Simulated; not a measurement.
# Run report: HfO₂, field-gradient calculation

The run: field-gradient calculation of HfO₂ (Fm-3m, 3 atoms in the cell). Method and program: DFT, PBE, plane waves, PAW, no spin polarisation.

The structure derives from an entry of the Crystallography Open Database.

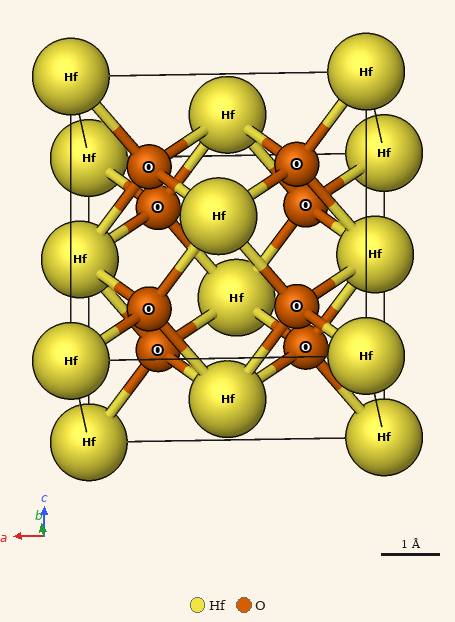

**Figure 1.** The structure (ball-and-stick view of the cell 4 times as large as that of the calculation, set on its symmetry axes, seen at an oblique angle). Near neighbours in the crystal (not all of them lie inside the picture): Hf has 8 O at 2.21 Å; O has 4 Hf at 2.21 Å.

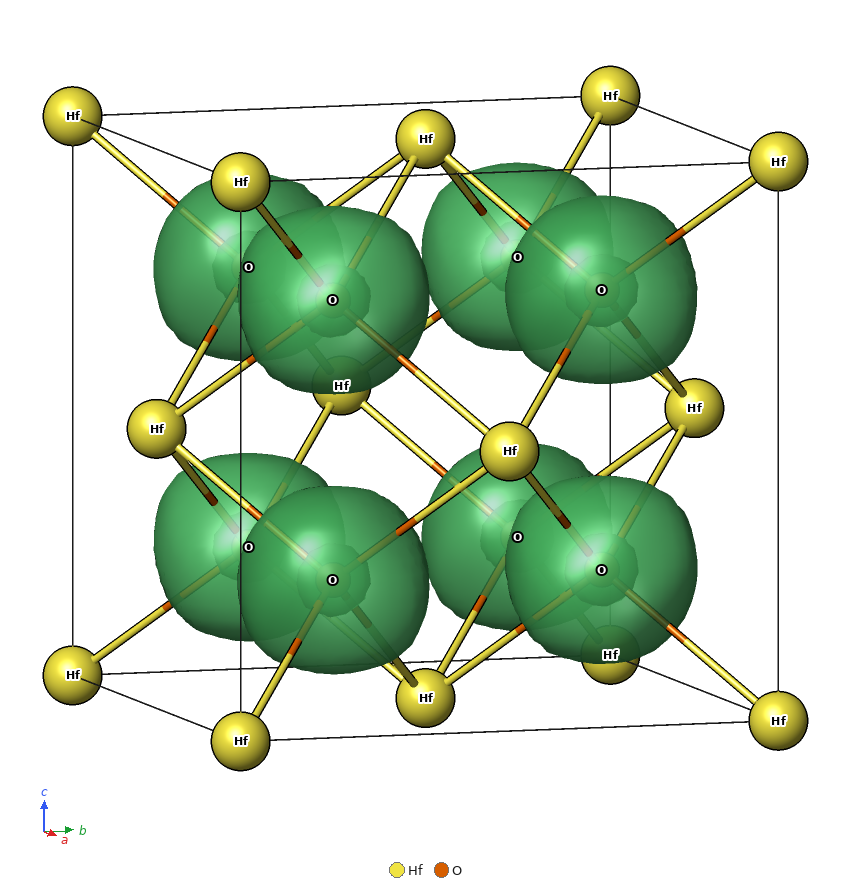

**Figure 2.** Isosurface of the ELF at 0.65 (green), seen slightly off an axis. Only the valence region is drawn (cores and ρ < 0.01 e/Å³ removed). Sticks mark near contacts. The outline is the cell set on symmetry axes. Along the contacts the grid gives the following. Hf–O (2.21 Å): the ELF peaks at about 0.85 in the valence shell of O, 0.6 Å from its nucleus, and drops to about 0.15 between the two atoms. Core electrons are frozen (PAW), so the fields are smoothed inside the atomic spheres.

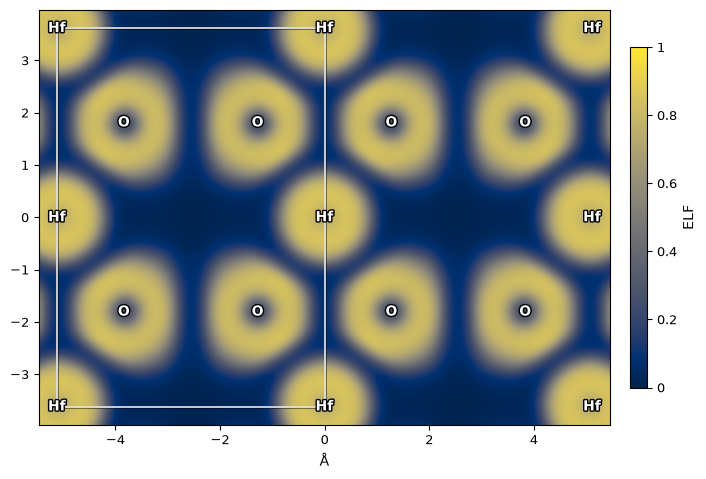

**Figure 3.** Electron localisation function on the (101) plane of the conventional cell. Atoms in the plane: Hf and O. Hf–O (2.21 Å): the ELF peaks at about 0.85 in the valence shell of O, 0.6 Å from its nucleus, and drops to about 0.15 between the two atoms. The strong features right at Hf lie inside the PAW spheres (semicore, d or f shells) and say nothing about bonding.

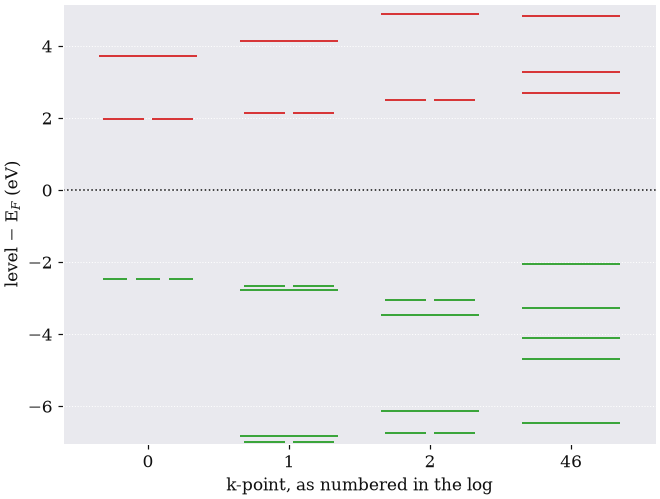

**Figure 4.** Kohn–Sham levels near the Fermi level (dotted) at the few k-points that the log prints; levels within 0.02 eV of each other stand side by side. Among these points the highest filled and lowest empty levels are 4.00 eV apart; the gap on the full mesh, 3.72 eV, has an edge at a point that isn't printed.

The input that produced these results follows, with the program's output.

The input
```yaml
crystal:
  lattice:
    - [0.0, 2.5575, 2.5575]
    - [2.5575, 0.0, 2.5575]
    - [2.5575, 2.5575, 0.0]
  atoms:
    - { symbol: Hf, position: [0.0, 0.0, 0.0] }
    - { symbol: O, position: [0.25, 0.25, 0.25] }
    - { symbol: O, position: [0.75, 0.75, 0.75] }
kpoints:
  mp_grid: { grid: [10, 10, 10] }
scf:
  occupations: { method: fermi_dirac, width: 0.02 }
  mixing: { preconditioner: ldos }
hamiltonian:
  xc: pbe
  pseudopotentials: { kind: paw }
output:
  forces: true
  stress: true
  populations: true
  efg:
    quadrupole_moments_barn: { Hf: 3.365, O: -0.02558 }
    contact_densities: true
  write_density: true
  write_potential: true
  elf: true
  volumetric_format: npy
```

Command:
```bash
dft run input.yaml --threads 1 --pin off --max-ram 3072MiB --backend cpu --events-out ev --progress --plain --runs-dir out
```

Log
```
Hf: output.efg is read without spin–orbit coupling, which moves field gradients at and beside such atoms by some per cent and up to a factor of two; PAW files take it under magnetization.noncollinear and magnetization.spin_orbit
Engine: dft, x86_64-unknown-linux-gnu
Pseudopotentials: kind: paw
Pseudopotential: Hf, paw, valence charge 26, recommended cutoff 420 eV (normal), Hf.paw
Pseudopotential: O, paw, valence charge 6, recommended cutoff 420 eV (normal), O.paw
Functional definition: PBE
  parameter kappa = 0.804
  parameter beta = 0.06672455060314922
  exchange = pbe_x(kappa = kappa, mu = beta*pi^2/3)
  correlation = pbe_c(beta = beta)
Crystal: 3 atoms, lattice volume = 33.456 Å³
Basis set: ecut = 420 eV, 645 PW (Γ), exchange–correlation on 50×50×50 points (8 copies of the dense FFT grid, shifted against one another)
Bands: 23, of which v1, the nominal top of the filled ones, is band 19 counted from 1 (18 counted from 0)
Symmetry: 48 space group operations
Space group: Fm-3m (ITA 225), of the structure as read, at distance tolerance 3.2e-5 Å
k-points: 47 of 1000
Non-local potential: Hf, projectors of the file, l = 0: 3, l = 1: 2, l = 2: 2, l = 3: 3
Non-local potential: O, projectors of the file, l = 0: 2, l = 1: 2, l = 2: 1
PAW form: soft (Blöchl's): semilocal exchange-correlation on the pseudo side does not see the compensation charge
PAW one-centre angular grid: Hf, 590 points (default); XC on 64 Gauss nodes
PAW one-centre angular grid: O, 110 points (default); XC on 64 Gauss nodes
Initial density: superposition of atomic densities (neutral atoms: chi_scale 0, normalization atom), corrected by the library's trained network
Initial wavefunctions: pseudopotential atomic-orbital guess
Functional: x = pbe(κ = 0.804, μ = 0.2195149727645171), c = pbe(β = 0.06672455060314922)
SCF iter   1: F=—  HF=-16861.406481 eV  |F-HF|=—  |Δ(HF+E_count)|=         —  Δρ=2.41e-3  dr2=1.40e-3  ethr=1.77e-3  ⟨swp⟩=5.0  Hψ=4019  notcnv=0
SCF iter   2: F=—  HF=-16861.409464 eV  |F-HF|=—  |Δ(HF+E_count)|=   2.98e-3  Δρ=4.98e-3  dr2=7.32e-3  ethr=3.69e-6  ⟨swp⟩=2.0  Hψ=2537  notcnv=0
SCF iter   3: F=—  HF=-16861.407490 eV  |F-HF|=—  |Δ(HF+E_count)|=   1.97e-3  Δρ=4.54e-4  dr2=5.58e-5  ethr=3.69e-6  ⟨swp⟩=2.0  Hψ=2112  notcnv=0
SCF iter   4: F=—  HF=-16861.407581 eV  |F-HF|=—  |Δ(HF+E_count)|=   9.08e-5  Δρ=3.72e-5  dr2=5.49e-7  ethr=1.47e-7  ⟨swp⟩=2.0  Hψ=1778  notcnv=0
SCF iter   5: F=—  HF=-16861.407580 eV  |F-HF|=—  |Δ(HF+E_count)|=   8.41e-7  Δρ=2.86e-5  dr2=1.72e-7  ethr=1.44e-9  ⟨swp⟩=2.8  Hψ=2085  notcnv=0
SCF iter   6: F=-16861.407580 eV  HF=-16861.407580 eV  |F-HF|=2.27e-9  |Δ(HF+E_count)|=   1.89e-7  Δρ=6.14e-6  dr2=5.97e-9  ethr=2.63e-10  ⟨swp⟩=8.6  Hψ=7279  notcnv=0
SCF 1 converged in 6 iterations: F = -16861.407580 eV  dr2 = 5.97e-9
  greatest PAW one-centre occupation: 0.999 electrons in one spin orbital (limit 2), on the Hf atom at site 0 (counted from 0), in its partial waves of l = 3
SCF converged after 6 iterations
Free energy (F): -16861.407580 eV
Harris-Foulkes:  -16861.407580 eV  (|F-HF|=2.27e-9)
Internal energy: -16861.407580 eV  (E = F + TS)
E sigma→0 (E₀):  -16861.407580 eV
Fermi energy:    17.386374 eV
--- Per-component energies (eV) ---
  E_band       = 31.855302
  E_kinetic    = 769.823362
  E_local      = -5811.755786  (includes V_loc(G=0)·N_el)
  E_nonlocal   = -1147.583693
  E_hartree    = 2659.722765
  E_xc         = -447.324675
  E_vxc        = -454.250361  (∫ρ·V_xc dr)
  E_paw        = -7242.187350  (= ΣΔE_a)
  E_vpaw       = 1356.165952  (= ΣTr[D̂ρ^β])
  E_aug_tail   = 0.004955  (compensation charges beyond the density's cutoff)
  E_ewald      = -5642.107159
  E_smearing   = -0.000000  (= −TS)
  E_closure    = 0.000000  (closes the sum)
  Σ components = -16861.407580   (vs F -16861.407580, Δ=0.00e0)
--- Forces (eV/Å), atoms counted from 1 ---
  atom   1  Hf    -0.00000000     0.00000000     0.00000000
  atom   2  O      0.00000000     0.00000000    -0.00000000
  atom   3  O      0.00000000    -0.00000000    -0.00000000
  max |Σ_I F_I| component: 3.47e-18 eV/Å
--- Stress (GPa, compression-positive) ---
       -2.459597       0.000000       0.000000
        0.000000      -2.459597      -0.000000
       -0.000000      -0.000000      -2.459597
  P = ⅓ Tr σ = -2.4596 GPa (-24.596 kbar)
--- PAW observables at the nuclei: V_zz in 10²¹ V/m², potentials from the cell's mean, atoms counted from 1 ---
  atom   1  Hf V_zz =    -0.000000   η = 0.0000   by run symmetry: forbidden   C_q = -0.0000 MHz
            electrostatic potential = -14179.984750 V   contact ρ = 7528558.898136 e/Å³
  atom   2  O  V_zz =    -0.000000   η = 0.0000   by run symmetry: forbidden   C_q = +0.0000 MHz
            electrostatic potential = -631.315574 V   contact ρ = 2156.418088 e/Å³
  atom   3  O  V_zz =    -0.000000   η = 0.0000   by run symmetry: forbidden   C_q = +0.0000 MHz
            electrostatic potential = -631.315574 V   contact ρ = 2156.418088 e/Å³
--- Band table (eV; the first three rows and the last of 47) ---
  k-point 0: bands = ["-45.6328", "-14.1574", "-14.1574", "-14.1574", "-3.0841", "-0.3480", "4.4660", "4.4660", "4.4660", "4.5273", "4.5273", "4.5273", "4.7222", "10.2960", "10.2960", "10.2960", "14.9190", "14.9190", "14.9190", "19.3478", "19.3478", "21.1024", "25.6340"]
  k-point 1: bands = ["-45.6317", "-14.1972", "-14.1618", "-14.1618", "-2.9581", "-0.4364", "4.4679", "4.4679", "4.4683", "4.5239", "4.5239", "4.5274", "4.6942", "10.3926", "10.3926", "10.5633", "14.6123", "14.7346", "14.7346", "19.5326", "19.5326", "21.5176", "25.1790"]
  k-point 2: bands = ["-45.6286", "-14.2988", "-14.1732", "-14.1732", "-2.6292", "-0.6481", "4.4724", "4.4724", "4.4757", "4.5161", "4.5161", "4.5276", "4.6347", "10.6497", "10.6497", "11.2442", "13.9255", "14.3349", "14.3349", "19.8902", "19.8902", "22.2705", "24.4647"]
  k-point 46: bands = ["-45.6167", "-14.4698", "-14.3764", "-14.2709", "-1.2969", "-1.1988", "4.4899", "4.4950", "4.4951", "4.4965", "4.4998", "4.5116", "4.5248", "10.0126", "10.9116", "12.7085", "13.2864", "14.1120", "15.3441", "20.0798", "20.6660", "22.2043", "22.6118"]
--- Löwdin populations: 3 sites ---
  site symbol       q [e]
     0     Hf     24.5153
     1      O      6.6939
     2      O      6.6939
  spilling = 0.002550 (of n_electrons = 38.000000)
```

File populations.tsv
```
# site	symbol	l	j	q
# orbitals = lowdin
# n_electrons = 38.000000
# spilling = 0.002550
0	Hf	0_5S	-	1.970533
0	Hf	0_6S	-	0.450034
0	Hf	1_5P	-	5.987312
0	Hf	2_5D	-	2.108847
0	Hf	3_4F	-	13.998550
1	O	0_2S	-	1.705191
1	O	1_2P	-	4.988729
2	O	0_2S	-	1.705191
2	O	1_2P	-	4.988729
```

File v_z.tsv
```
# z_ang	v_es[eV]	v_tot[eV]
# format = dft-planar-average/11
# xc	pbe
# density_cutoff_ev	1680
# datasets	Hf=:simpson_from_first_knot:soft	O=:simpson_from_first_knot:soft
# lattice	0.000000000	2.557500000	2.557500000
# lattice	2.557500000	0.000000000	2.557500000
# lattice	2.557500000	2.557500000	0.000000000
# sites	3
# site	72	0.000000000	0.000000000	0.000000000
# site	8	1.278750000	1.278750000	1.278750000
# site	8	3.836250000	3.836250000	3.836250000
0.000000	6.191793e0	-8.336680e0
0.144674	5.819066e0	-8.639062e0
0.289348	5.180569e0	-9.016064e0
0.434022	4.831328e0	-8.938578e0
0.578696	5.000183e0	-8.239580e0
0.723370	5.787658e0	-6.833175e0
0.868044	7.199563e0	-4.776829e0
1.012718	9.065152e0	-2.192080e0
1.157392	1.115031e1	5.964886e-1
1.302066	1.321081e1	3.113395e0
1.446740	1.512855e1	5.407181e0
1.591415	1.680240e1	7.475444e0
1.736089	1.794753e1	8.811302e0
1.880763	1.794753e1	8.811302e0
2.025437	1.680240e1	7.475444e0
2.170111	1.512855e1	5.407181e0
2.314785	1.321081e1	3.113395e0
2.459459	1.115031e1	5.964886e-1
2.604133	9.065152e0	-2.192080e0
2.748807	7.199563e0	-4.776829e0
2.893481	5.787658e0	-6.833175e0
3.038155	5.000183e0	-8.239580e0
3.182829	4.831328e0	-8.938578e0
3.327503	5.180569e0	-9.016064e0
3.472177	5.819066e0	-8.639062e0
```

Key numbers

| quantity | value |
| --- | --- |
| outcome | converged |
| space group (tolerance 0.01 Å) | Fm-3m (225) |
| electrons treated | 38 |
| free energy | −16861.4076 eV |
| Fermi energy | 17.386 eV |
| gap on the k-point mesh | 3.72 eV |
| pressure | −2.46 GPa |
| field gradient V_zz (10²¹ V/m²) | zero at all sites |
| largest force (length of the vector) | under 0.001 eV/Å |
| hardware | 1 thread of Intel Xeon (Sapphire Rapids), 64 GiB of memory available, shared host |
| wall time | 3.6 s |
| peak memory | 0.45 GiB |

Settings chosen away from the usual ones: scf.mixing.preconditioner = "ldos". The program warns: the field gradients leave out spin–orbit coupling. Spin–orbit coupling is left out, which matters for Hf.
